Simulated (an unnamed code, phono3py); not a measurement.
**AlAs (F-43m): thermal conductivity with phono3py**

Wanted: the sensitivity of κ of AlAs to the choices of the transport step.

Experimental results on record:
- thermal conductivity 98 W/m/K near room temperature (given in “Combining the AFLOW GIBBS and Elastic Libraries to efficiently and robustly screen thermo-mechanical properties of solids”, 2017, arXiv:1611.05714)

Program: phono3py 4.10.0. Level of theory: DFT LDA, scalar-relativistic, plane waves, PAW; phono3py on the unnamed code's force constants. Results are calculated unless marked as measured.

### 1. Set-up

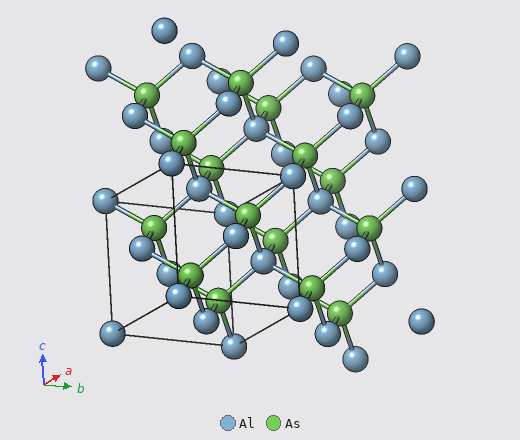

Start, viewed from a free direction; aluminium light blue, arsenic green. 1×2×2 cells are drawn. This picture shows the conventional cell, with its axes. Bonds to atoms that aren't drawn are left out. Some periodic images of atoms are drawn too.

### 2. Relaxation-time solution

The base run: each mode relaxes on its own with natural isotopes, and rates are split into normal and umklapp parts.

phono3py.yaml reads:

```yaml
phono3py:
  version: "4.10.0"
  frequency_unit_conversion_factor: 15.633302
  symmetry_tolerance: 1.00000e-05

physical_unit:
  atomic_mass: "AMU"
  length: "angstrom"

space_group:
  type: "F-43m"
  number: 216
  Hall_symbol: "F -4 2 3"

primitive_matrix:
- [  1.000000000000000,  0.000000000000000,  0.000000000000000 ]
- [  0.000000000000000,  1.000000000000000,  0.000000000000000 ]
- [  0.000000000000000,  0.000000000000000,  1.000000000000000 ]

supercell_matrix:
- [   3,   0,   0 ]
- [   0,   3,   0 ]
- [   0,   0,   3 ]

# [primitive_cell block left out]
unit_cell:
  lattice:
  - [     0.000000000000000,     2.814544499800000,     2.814544499800000 ] # a
  - [     2.814544499800000,     0.000000000000000,     2.814544499800000 ] # b
  - [     2.814544499800000,     2.814544499800000,     0.000000000000000 ] # c
  points:
  - symbol: Al # 1
    coordinates: [  0.000000000000000,  0.000000000000000,  0.000000000000000 ]
    mass: 26.981538
    reduced_to: 1
  - symbol: As # 2
    coordinates: [  0.250000000000000,  0.250000000000000,  0.250000000000000 ]
    mass: 74.921595
    reduced_to: 2

# [supercell block left out]
phonon_supercell_matrix:
- [   6,   0,   0 ]
- [   0,   6,   0 ]
- [   0,   0,   6 ]

# [phonon_primitive_cell block left out]
# [phonon_supercell block left out]
nac:
  born_effective_charge:
  - # 1 (Al)
    - [  2.148061507413876,  0.000000000000000,  0.000000000000000 ]
    - [  0.000000000000000,  2.148061507413876,  0.000000000000000 ]
    - [  0.000000000000000,  0.000000000000000,  2.148061507413876 ]
  - # 2 (As)
    - [ -2.148061507413876,  0.000000000000000,  0.000000000000000 ]
    - [  0.000000000000000, -2.148061507413876,  0.000000000000000 ]
    - [  0.000000000000000,  0.000000000000000, -2.148061507413876 ]
  dielectric_constant:
    - [  9.442739924587883,  0.000000000000000,  0.000000000000000 ]
    - [  0.000000000000000,  9.442739924587887,  0.000000000000000 ]
    - [  0.000000000000000,  0.000000000000000,  9.442739924587887 ]
  unit_conversion_factor: 14.399645
```

On the command line:

```sh
> phono3py phono3py.yaml --mesh 19 19 19 --br --isotope --nu --ts 100 150 200 300 400 500 600 800
```

Output:

```text
Rust backend (phonors) using rayon (4 threads).
Running in phono3py.load mode.
Spglib version 2.8.0
----------------------------- General settings -----------------------------
Run mode: conductivity-RTA
HDF5 data compression filter: gzip
Crystal structure was read from "phono3py.yaml".
Supercell (dim): [3 3 3]
Phonon supercell (dim-fc2): [6 6 6]
Primitive matrix:
  [1. 0. 0.]
  [0. 1. 0.]
  [0. 0. 1.]
Spacegroup: F-43m (216)
Use -v option to watch primitive cell, unit cell, and supercell structures.
NAC parameters were read from "phono3py.yaml".
fc3 was read from "fc3.hdf5".
fc2 was read from "fc2.hdf5".
----------------------------- Force constants ------------------------------
Max drift of fc3: 0.00000000 (zzz) 0.00000000 (zzz) 0.00000000 (zzz)
Max drift of fc2: -0.00000000 (zz) -0.00000000 (zz)
--------------------------- Calculation settings ---------------------------
Non-analytical term correction (NAC): True
NAC unit conversion factor:  14.39964
BZ integration: Tetrahedron-method
Temperature:  100.0  150.0  200.0  300.0  400.0 ... 800.0
Cutoff frequency: 0.01
Mesh sampling: [ 19 19 19 ]
Generating grid system ... [ 19 19 19 ]
fc3-r2q-transformation over three atoms: True
--------------------------- Phonon calculations ----------------------------
Use NAC by Gonze et al. (no real space sum in current implementation)
  PRB 50, 13035(R) (1994), PRB 55, 10355 (1997)
  G-cutoff distance: 1.17, Number of G-points: 307, Lambda: 0.37
Running harmonic phonon calculations...
-------------------- Lattice thermal conductivity (RTA) --------------------
Running heat capacity calculations...
Running velocity calculations...
Running isotope scattering calculations with tetrahedron method...
======================= Grid point 0 (1/220) =======================
q-point: ( 0.00  0.00  0.00)
Boundary mean free path (millimeter): 1000.000
Mass variance parameters: 0.00e+00 0.00e+00
Number of triplets: 220
Frequency     group velocity (x, y, z)     |gv|
   0.000   (   0.000    0.000    0.000)    0.000
   0.000   (   0.000    0.000    0.000)    0.000
   0.000   (   0.000    0.000    0.000)    0.000
  10.751   (   0.000    0.000    0.000)    0.000
  10.751   (   0.000    0.000    0.000)    0.000
  10.751   (  -0.000    0.000    0.000)    0.000
======================= Grid point 1 (2/220) =======================
q-point: ( 0.05  0.00  0.00)
Boundary mean free path (millimeter): 1000.000
Mass variance parameters: 0.00e+00 0.00e+00
Number of triplets: 670
Frequency     group velocity (x, y, z)     |gv|
   0.469   ( -16.473   16.473   16.473)   28.532
   0.469   ( -16.473   16.473   16.473)   28.532
   1.026   ( -36.046   36.046   36.046)   62.433
  10.732   (   1.357   -1.357   -1.357)    2.350
  10.732   (   1.357   -1.357   -1.357)    2.350
  11.825   (   0.619   -0.619   -0.619)    1.072
[217 grid points left out]
======================= Grid point 1647 (220/220) =======================
q-point: (-0.26  0.47  0.21)
Boundary mean free path (millimeter): 1000.000
Mass variance parameters: 0.00e+00 0.00e+00
Number of triplets: 1810
Frequency     group velocity (x, y, z)     |gv|
   3.641   (  10.204    4.464   -0.000)   11.138
   3.959   (  -5.458    1.109    0.000)    5.570
   5.819   (   0.379   -2.165    0.000)    2.198
  10.024   (   4.691   -0.371   -0.000)    4.705
  10.118   (  -3.026    5.749   -0.000)    6.497
  10.262   (  -4.230   -8.715    0.000)    9.687
=================== End of collection of collisions ===================
----------- Thermal conductivity (W/m-k) with tetrahedron method -----------
#  T(K)        xx         yy         zz         yz         xz         xy
  100.0     300.965    300.965    300.965     -0.000     -0.000      0.000
  150.0     169.614    169.614    169.614     -0.000     -0.000      0.000
  200.0     119.645    119.645    119.645     -0.000     -0.000      0.000
  300.0      76.516     76.516     76.516     -0.000     -0.000      0.000
  400.0      56.616     56.616     56.616     -0.000      0.000      0.000
  500.0      45.022     45.022     45.022     -0.000      0.000      0.000
  600.0      37.400     37.400     37.400     -0.000      0.000      0.000
  800.0      27.963     27.963     27.963     -0.000      0.000      0.000

Thermal conductivity related properties were written into
"kappa-m191919.hdf5".
Summary of calculation was written in "phono3py.yaml".
```

The job ended after 40 s (4 threads of Arm Neoverse V2, shared host; peak memory 0.29 GiB; 2.5 min of CPU time).

Numbers from this step:

* κ at 300 K: 76.52 W/m/K
* κ xx, yy, zz at 300 K: 76.52, 76.52, 76.52 W/m/K
* normal share of three-phonon scattering at 300 K: 0.392

W/m/K. Kappa, by row:

```csv
T (K),xx,yy,zz,yz,xz,xy
100,301,301,301,0,0,0
150,169.6,169.6,169.6,0,0,0
200,119.6,119.6,119.6,0,0,0
300,76.52,76.52,76.52,0,0,0
400,56.62,56.62,56.62,0,0,0
500,45.02,45.02,45.02,0,0,0
600,37.4,37.4,37.4,0,0,0
800,27.96,27.96,27.96,0,0,0
```

Lattice thermal conductivity, xx against temperature:

| temperature (K) | lattice thermal conductivity, xx (W/m/K) |
| --- | --- |
| 100 | 301 |
| 150 | 170 |
| 200 | 120 |
| 300 | 76.5 |
| 400 | 56.6 |
| 500 | 45.0 |
| 600 | 37.4 |
| 800 | 28.0 |

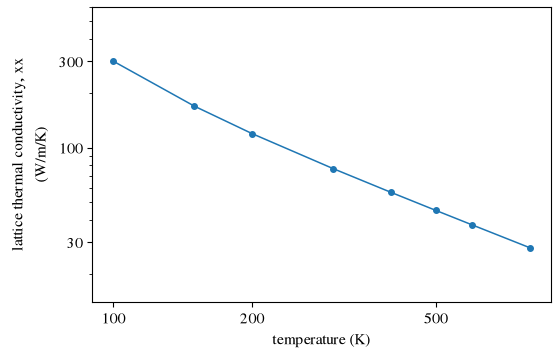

Lattice thermal conductivity, xx against temperature.

The mean scattering rate at 300 K by frequency:

```
frequency (THz)  normal (1/ps)  umklapp (1/ps)
           0.25        0.00105          9.1e-5
           0.74        0.00266          3.2e-4
           1.23        0.00317          3.8e-4
           1.73        0.00516         0.00296
           2.22        0.00642           0.011
           2.72        0.00779          0.0222
           3.21        0.00817          0.0213
           3.70        0.00748          0.0149
           4.20         0.0185           0.027
           4.69         0.0673          0.0539
           5.19         0.0804           0.103
           5.68         0.0536           0.144
           6.17         0.0597           0.151
           6.67              -               -
           7.16              -               -
           7.66              -               -
           8.15              -               -
           8.64              -               -
           9.14              -               -
           9.63              -               -
          10.13         0.0202           0.027
          10.62         0.0263          0.0195
          11.11         0.0363           0.079
          11.61          0.084           0.161
```

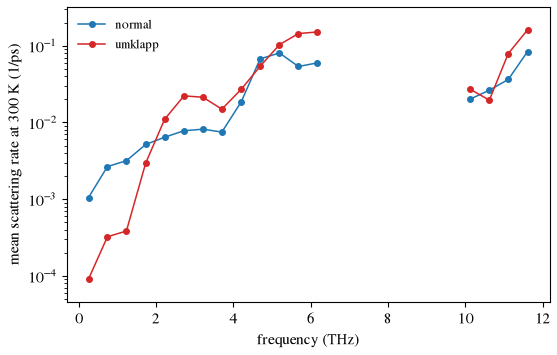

Mean scattering rate at 300 K against frequency.

The base value at 300 K is 76.5 W/(m K).

The lattice thermal conductivity, xx is 76.5 W/m/K at 300 K, going as T^-1.0 above 200 K.

### 3. Two programs, one set of constants

This step: DFT LDA, scalar-relativistic, plane waves, PAW (unnamed code).

The unnamed code's figure includes its coherence part. Comparison, by row:

```
T (K)  unnamed RTA (W/m/K)  phono3py RTA (W/m/K)  difference (%)
  100               303.9                   301           -0.95
  150               171.2                 169.6           -0.93
  200               120.8                 119.6           -0.99
  300               77.25                 76.52           -0.94
  400               57.17                 56.62           -0.96
  500               45.48                 45.02           -1.01
  600               37.79                  37.4           -1.03
  800               28.27                 27.96            -1.1
```

### 4. Without isotopes, third order supercell 3×3×3, supercell 6×6×6

Leaving out the isotope term shows how much the natural mass disorder scatters.

This step: DFT LDA, scalar-relativistic, plane waves, PAW; phono3py on the unnamed code's force constants (phono3py 4.10.0).

phono3py.yaml is that of step 2.

On the command line:

```sh
> phono3py phono3py.yaml --mesh 19 19 19 --br --ts 100 150 200 300 400 500 600 800
```

Output:

```text
[banner, memory and clock lines left out]
Rust backend (phonors) using rayon (4 threads).
Running in phono3py.load mode.
Spglib version 2.8.0
----------------------------- General settings -----------------------------
Run mode: conductivity-RTA
HDF5 data compression filter: gzip
Crystal structure was read from "phono3py.yaml".
Supercell (dim): [3 3 3]
Phonon supercell (dim-fc2): [6 6 6]
Primitive matrix:
  [1. 0. 0.]
  [0. 1. 0.]
  [0. 0. 1.]
Spacegroup: F-43m (216)
Use -v option to watch primitive cell, unit cell, and supercell structures.
NAC parameters were read from "phono3py.yaml".
fc3 was read from "fc3.hdf5".
fc2 was read from "fc2.hdf5".
----------------------------- Force constants ------------------------------
Max drift of fc3: 0.00000000 (zzz) 0.00000000 (zzz) 0.00000000 (zzz)
Max drift of fc2: -0.00000000 (zz) -0.00000000 (zz)
--------------------------- Calculation settings ---------------------------
Non-analytical term correction (NAC): True
NAC unit conversion factor:  14.39964
BZ integration: Tetrahedron-method
Temperature:  100.0  150.0  200.0  300.0  400.0 ... 800.0
Cutoff frequency: 0.01
Mesh sampling: [ 19 19 19 ]
Generating grid system ... [ 19 19 19 ]
fc3-r2q-transformation over three atoms: True
--------------------------- Phonon calculations ----------------------------
  PRB 50, 13035(R) (1994), PRB 55, 10355 (1997)
  G-cutoff distance: 1.17, Number of G-points: 307, Lambda: 0.37
Running harmonic phonon calculations...
-------------------- Lattice thermal conductivity (RTA) --------------------
Running heat capacity calculations...
Running velocity calculations...
======================= Grid point 0 (1/220) =======================
q-point: ( 0.00  0.00  0.00)
Boundary mean free path (millimeter): 1000.000
Number of triplets: 220
Frequency     group velocity (x, y, z)     |gv|
   0.000   (   0.000    0.000    0.000)    0.000
   0.000   (   0.000    0.000    0.000)    0.000
   0.000   (   0.000    0.000    0.000)    0.000
  10.751   (   0.000    0.000    0.000)    0.000
  10.751   (   0.000    0.000    0.000)    0.000
  10.751   (  -0.000    0.000    0.000)    0.000
======================= Grid point 1 (2/220) =======================
q-point: ( 0.05  0.00  0.00)
Boundary mean free path (millimeter): 1000.000
Number of triplets: 670
Frequency     group velocity (x, y, z)     |gv|
   0.469   ( -16.473   16.473   16.473)   28.532
   0.469   ( -16.473   16.473   16.473)   28.532
   1.026   ( -36.046   36.046   36.046)   62.433
  10.732   (   1.357   -1.357   -1.357)    2.350
  10.732   (   1.357   -1.357   -1.357)    2.350
  11.825   (   0.619   -0.619   -0.619)    1.072
[217 grid points left out]
======================= Grid point 1647 (220/220) =======================
q-point: (-0.26  0.47  0.21)
Boundary mean free path (millimeter): 1000.000
Number of triplets: 1810
Frequency     group velocity (x, y, z)     |gv|
   3.641   (  10.204    4.464   -0.000)   11.138
   3.959   (  -5.458    1.109    0.000)    5.570
   5.819   (   0.379   -2.165    0.000)    2.198
  10.024   (   4.691   -0.371   -0.000)    4.705
  10.118   (  -3.026    5.749   -0.000)    6.497
  10.262   (  -4.230   -8.715    0.000)    9.687
=================== End of collection of collisions ===================
----------- Thermal conductivity (W/m-k) with tetrahedron method -----------
#  T(K)        xx         yy         zz         yz         xz         xy
  100.0     300.965    300.965    300.965     -0.000     -0.000      0.000
  150.0     169.614    169.614    169.614     -0.000     -0.000      0.000
  200.0     119.645    119.645    119.645     -0.000     -0.000      0.000
  300.0      76.516     76.516     76.516     -0.000     -0.000      0.000
  400.0      56.616     56.616     56.616     -0.000      0.000      0.000
  500.0      45.022     45.022     45.022     -0.000      0.000      0.000
  600.0      37.400     37.400     37.400     -0.000      0.000      0.000
  800.0      27.963     27.963     27.963     -0.000      0.000      0.000

Thermal conductivity related properties were written into
"kappa-m191919.hdf5".
Summary of calculation was written in "phono3py.yaml".
```

The job ended after 36 s (4 threads; peak memory 0.29 GiB).

W/m/K. Kappa, by row:

```
T (K)     xx     yy     zz  yz  xz  xy
  100    301    301    301   0   0   0
  150  169.6  169.6  169.6   0   0   0
  200  119.6  119.6  119.6   0   0   0
  300  76.52  76.52  76.52   0   0   0
  400  56.62  56.62  56.62   0   0   0
  500  45.02  45.02  45.02   0   0   0
  600   37.4   37.4   37.4   0   0   0
  800  27.96  27.96  27.96   0   0   0
```

Nothing changes, since the natural mass variance of these elements is zero or negligible.

### 5. Another q-mesh, third order supercell 3×3×3, supercell 6×6×6

The q-mesh of the transport sums changes, with the same scattering terms.

phono3py.yaml is that of step 4.

On the command line:

```sh
> phono3py phono3py.yaml --mesh 5 5 5 --br --isotope --ts 100 300 600
```

Output:

```text
[banner, memory and clock lines left out]
Rust backend (phonors) using rayon (4 threads).
Running in phono3py.load mode.
Spglib version 2.8.0
----------------------------- General settings -----------------------------
Run mode: conductivity-RTA
HDF5 data compression filter: gzip
Crystal structure was read from "phono3py.yaml".
Supercell (dim): [3 3 3]
Phonon supercell (dim-fc2): [6 6 6]
Primitive matrix:
  [1. 0. 0.]
  [0. 1. 0.]
  [0. 0. 1.]
Spacegroup: F-43m (216)
Use -v option to watch primitive cell, unit cell, and supercell structures.
NAC parameters were read from "phono3py.yaml".
fc3 was read from "fc3.hdf5".
fc2 was read from "fc2.hdf5".
----------------------------- Force constants ------------------------------
Max drift of fc3: 0.00000000 (zzz) 0.00000000 (zzz) 0.00000000 (zzz)
Max drift of fc2: -0.00000000 (zz) -0.00000000 (zz)
--------------------------- Calculation settings ---------------------------
Non-analytical term correction (NAC): True
NAC unit conversion factor:  14.39964
BZ integration: Tetrahedron-method
Temperature:  100.0  300.0  600.0
Cutoff frequency: 0.01
Mesh sampling: [ 5 5 5 ]
Generating grid system ... [ 5 5 5 ]
fc3-r2q-transformation over three atoms: True
--------------------------- Phonon calculations ----------------------------
  PRB 50, 13035(R) (1994), PRB 55, 10355 (1997)
  G-cutoff distance: 1.17, Number of G-points: 307, Lambda: 0.37
Running harmonic phonon calculations...
-------------------- Lattice thermal conductivity (RTA) --------------------
Running heat capacity calculations...
Running velocity calculations...
Running isotope scattering calculations with tetrahedron method...
======================= Grid point 0 (1/10) =======================
q-point: ( 0.00  0.00  0.00)
Boundary mean free path (millimeter): 1000.000
Mass variance parameters: 0.00e+00 0.00e+00
Number of triplets: 10
Frequency     group velocity (x, y, z)     |gv|
   0.000   (   0.000    0.000    0.000)    0.000
   0.000   (   0.000    0.000    0.000)    0.000
   0.000   (   0.000    0.000    0.000)    0.000
  10.751   (   0.000    0.000    0.000)    0.000
  10.751   (   0.000    0.000    0.000)    0.000
  10.751   (  -0.000    0.000    0.000)    0.000
======================= Grid point 1 (2/10) =======================
q-point: ( 0.20  0.00  0.00)
Boundary mean free path (millimeter): 1000.000
Mass variance parameters: 0.00e+00 0.00e+00
Number of triplets: 19
Frequency     group velocity (x, y, z)     |gv|
   1.569   ( -10.106   10.106   10.106)   17.504
   1.569   ( -10.106   10.106   10.106)   17.504
   3.611   ( -29.412   29.412   29.412)   50.943
  10.546   (   2.436   -2.436   -2.436)    4.219
  10.546   (   2.436   -2.436   -2.436)    4.219
  11.647   (   4.184   -4.184   -4.184)    7.247
[7 grid points left out]
======================= Grid point 40 (10/10) =======================
q-point: ( 0.60  0.40  0.20)
Boundary mean free path (millimeter): 1000.000
Mass variance parameters: 0.00e+00 0.00e+00
Number of triplets: 39
Frequency     group velocity (x, y, z)     |gv|
   3.370   (  -0.000    0.911   12.104)   12.138
   3.843   (  -0.000   14.288    2.010)   14.429
   5.717   (   0.000   -0.368    8.691)    8.698
   9.956   (  -0.000   -0.201   -0.803)    0.828
  10.248   (  -0.000    5.902   -3.953)    7.103
  10.467   (   0.000  -16.952   -4.634)   17.575
=================== End of collection of collisions ===================
----------- Thermal conductivity (W/m-k) with tetrahedron method -----------
#  T(K)        xx         yy         zz         yz         xz         xy
  100.0     196.525    196.525    196.525     -0.000     -0.000      0.000
  300.0      72.909     72.909     72.909     -0.000     -0.000      0.000
  600.0      37.097     37.097     37.097     -0.000     -0.000      0.000

Thermal conductivity related properties were written into
"kappa-m555.hdf5".
Summary of calculation was written in "phono3py.yaml".
```

The job ended after 1.6 s (4 threads; peak memory 0.29 GiB).

Numbers from this step:

- κ at 300 K: 72.91 W/m/K
- κ xx, yy, zz at 300 K: 72.91, 72.91, 72.91 W/m/K

W/m/K. Kappa, by row:

```
T (K)     xx     yy     zz  yz  xz  xy
  100  196.5  196.5  196.5   0   0   0
  300  72.91  72.91  72.91   0   0   0
  600   37.1   37.1   37.1   0   0   0
```

κ at 300 K goes from 76.5 in the base run to 72.9 W/(m K).

(Continued in part 2 of 5.)

[Logs are printed without paths, hosts, clocks, repeated set-up lines and the standing remarks that a program may print on its own settings, such as how far it seeks lower states.]

[Hosts, paths, dates, database ids (printed as entryN), source tags and the programs' standing remarks are cut or masked in the printed files.]

[A step with changed settings may run another functional than the one named; its input shows which.]
